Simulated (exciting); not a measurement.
Consider ZnSe (Stilleite), space group F-43m.

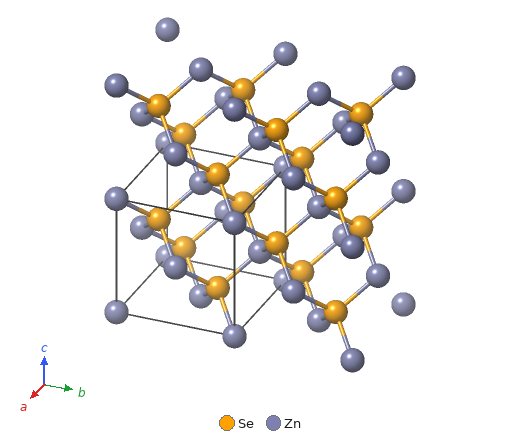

The structure (selenium orange, zinc blue). Bonds to atoms that aren't drawn are left out. 1×2×2 conventional cells are drawn. Some periodic images of atoms are drawn too.

```cif
data_structure
_symmetry_space_group_name_H-M 'P 1'
_symmetry_Int_Tables_number 1
_cell_length_a 4.0076
_cell_length_b 4.0076
_cell_length_c 4.0076
_cell_angle_alpha 60.000
_cell_angle_beta 60.000
_cell_angle_gamma 60.000
_cell_volume 45.51
loop_
_atom_site_label
_atom_site_type_symbol
_atom_site_fract_x
_atom_site_fract_y
_atom_site_fract_z
_atom_site_occupancy
Se1 Se 0.75000 0.75000 0.75000 1
Zn2 Zn 0.00000 0.00000 0.00000 1
```

Absorber: atom 1, with 4 Zn at 2.45 Å (tetrahedral, site symmetry -43m). Method: exciting, all-electron LAPW+lo, PBE, exchange and screened direct term (singlet BSE), 5×5×5 shifted k points, 18 conduction bands, |G+q| up to 3 bohr⁻¹, full RPA screening with nempty = 40, Lorentzian half width 1.17 eV.

Q: What does the Se K spectrum look like, and is there a bound core exciton?

Bound core exciton? Undecided on this mesh: the first bright state (over 5 % of the brightest) lies at 0.29 eV from the Kohn–Sham onset and at -0.39 eV from the lowest bare transition of its own mesh. Maxima (height): 1.8 eV (1.00) and 16.1 eV (0.45).

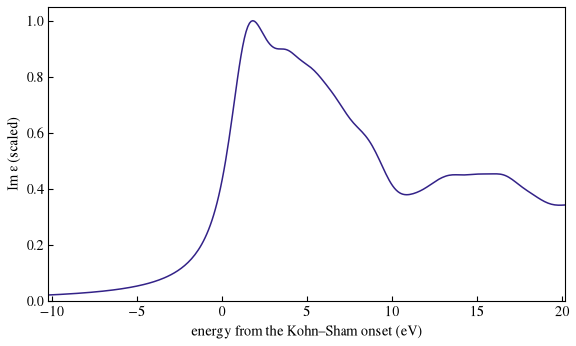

Energy from the Kohn–Sham onset, core level to the lowest empty state found on the meshes used; Im ε in relative units.

With 125 k points the binding energies are rough. Exchange and the short-range direct term aren't converged in the kernel cutoff. The zero comes from the unshifted 4×4×4 ground-state mesh; it is exact only where the band minimum lies on that mesh. The Kohn–Sham onset, 12496 eV, is no photon energy (tabulated edge of the element: 12658 eV): the scale needs a rigid shift. Bands and screening come from semilocal DFT, whose small gap overscreens. Vibrations and energy-dependent lifetimes are left out. The structure is a published determination, not relaxed.

Measured cost of this study's runs, whether or not they are used above (exciting, PBE, LAPW, ZnSe, 2 atoms), all on 4 MPI ranks of Arm Neoverse V2, shared host:

| run | k-mesh | empty bands | runs | wall time |
| --- | --- | --- | --- | --- |
| SCF | 4×4×4 | – | 2 | 14 s each |
| core-level BSE | 5×5×5 | 18 | 1 | 13 min |

Each time is that of one step. Some steps read the files of earlier runs, which need not all be listed here.

[Banner, clock and machine lines of the logs are left out without a mark of their own.]

[Logs are printed without paths, hosts, clocks, repeated set-up lines and the standing remarks that a program may print on its own settings, such as how far it seeks lower states.]

[Hosts, paths, dates, database ids (printed as entryN), source tags and the programs' standing remarks are cut or masked in the printed files.]
